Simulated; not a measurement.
# KMgF₃: phonons at three volumes

KMgF₃, cubic, space group Pm3̄m (No. 221); a = 3.992 Å. Phonons computed with PBEsol in the unnamed code at this volume V and at 0.97 and 1.03 V.

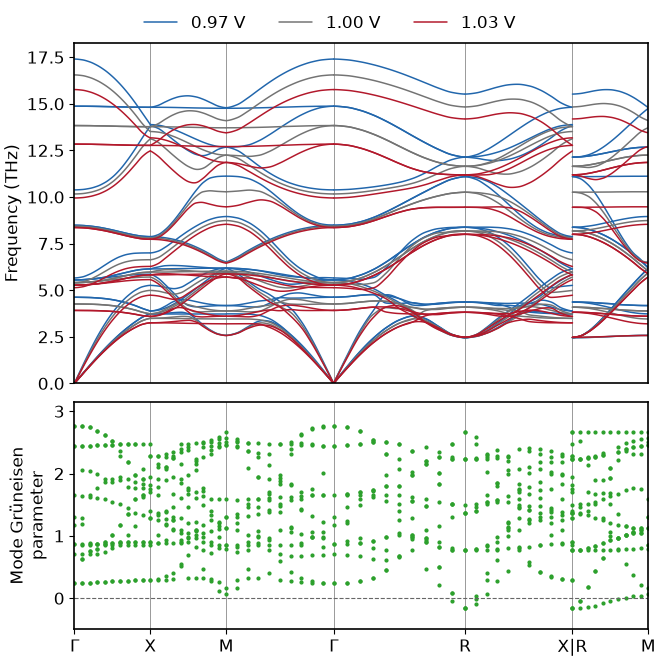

From 97 to 103 % of the volume the highest frequency goes from 17.40 THz to 15.76 THz. Not every branch softens on expansion: branch 2 at R hardens. The lower panel gives the mode Grüneisen parameters, −d ln ω / d ln V, one dot for each branch and wavevector. Their median on this path is 1.40. The lowest, −0.2, is negative: that mode hardens when the crystal expands.

Measured cost of this study's runs, whether or not they are used above (unnamed code, PBEsol, KMgF3, 5 atoms, cutoff 420 eV), all on 4 threads of Arm Neoverse V1, shared host:

| run | k-mesh | q-mesh | runs | wall time |
| --- | --- | --- | --- | --- |
| SCF | 4×4×4 | – | 1 | 0.61 s |
| cell relaxation | 6×6×6 | – | 1 | 3 s |
| cell relaxation | 8×8×8 | – | 1 | 4.6 s |
| DFPT phonons and Raman tensors | 8×8×8 | – | 1 | 2.8 min |
| DFPT phonons | 8×8×8 | 4×4×4 | 3 | 12 min each |
| SCF | 8×8×8 | – | 2 | 1.2 s each |
